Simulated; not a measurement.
# How the magnetic order of MnO melts

Manganosite (MnO, space group Fm3̄m, No. 225), with a = 4.446 Å. Classical Heisenberg spins (512 of them), simulated by Monte Carlo with exchange couplings computed with PBEsol with a Hubbard term (U − J = 4.0 eV on Mn, a chosen value on which the result depends).

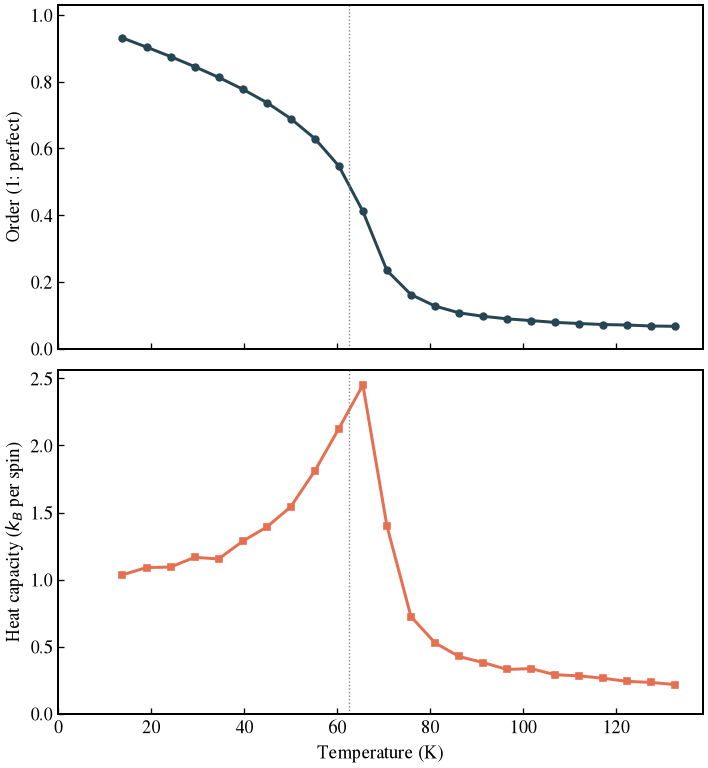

The heat capacity peaks near 63 K, where the antiferromagnetic order breaks down; the grid of temperatures makes this uncertain by some 5 K. Mean-field theory with the same couplings puts the transition at 117 K, about 90 % higher, because it leaves out the fluctuations of neighbouring spins. The measured transition lies at 118 K. Above the peak a little order remains because the simulated piece of crystal is finite, and the scatter of the points is statistical. Towards low temperature the heat capacity tends to one k_B per spin, not to zero: the spins are classical vectors.

Run time: 2 min on 4 threads of Arm Neoverse V1, shared host (SCF, exchange couplings and bands, from a saved state, PBEsol+U, spin-polarised, MnO, 4 atoms, k-mesh 10×10×5, cutoff 420 eV). The earlier runs whose files it reads are not counted.
